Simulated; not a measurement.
# The band structure of CuCl

Nantokite (CuCl) in the cubic space group F4̄3m, a = 5.406 Å. The plot shows bands computed with PBEsol (a plane-wave cutoff of 294 eV and 12 × 12 × 12 k-points). Dots are the computed points. Zero is the top of the valence band.

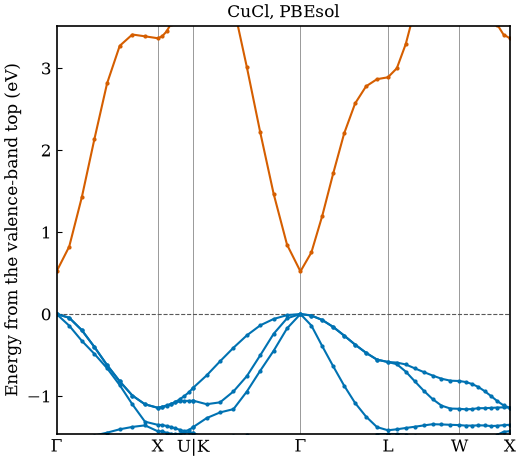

## Exercises

1. Where on the path does the valence band peak?
2. Where is the bottom of the conduction band?
3. Is the gap on this path direct, and how large is it?

## Answers

1. At Γ.
2. At Γ.
3. Direct, 0.52 eV.

PBEsol as a rule gives too small a gap, so the measured one is probably larger.

What the underlying runs cost (PBEsol, CuCl, 2 atoms, k-mesh 12×12×12, cutoff 294 eV), all on 4 threads of Arm Neoverse V2, shared host:

| run | dense mesh | wall time |
| --- | --- | --- |
| SCF | – | 0.95 s |
| SCF, dense-mesh levels and bands, from a saved state | 18×18×18 | 2.4 s |
